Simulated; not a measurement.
# Band structure of CdF₂

A single layer of CdF₂ with a hexagonal cell, 2.0 Å from its lowest to its highest nuclei; a = 3.553 Å in the plane. The plot shows bands computed with PBE (a plane-wave cutoff of 420 eV and 9 × 9 × 1 k-points). Zero is the top of the valence band.

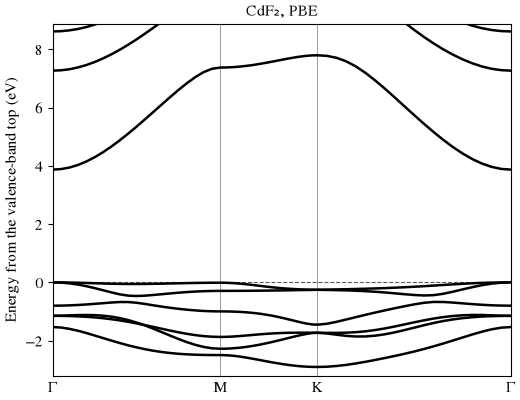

**Where on the path does the valence band peak?** At Γ. Another maximum, at M, lies only 12 meV lower.

**Where does the lowest empty state lie?** At Γ.

**Is the gap on this path direct, and how large is it?** Direct, 3.87 eV.

Gaps from PBE tend to fall short of measured ones, often by a third or more. Spin–orbit coupling isn't included.

Cost of the run (SCF and bands, PBE, CdF2, 3 atoms, k-mesh 9×9×1, cutoff 420 eV): 2 s of wall time on 4 threads of Intel Xeon Platinum 8375C at 2.90GHz (Ice Lake), shared host.
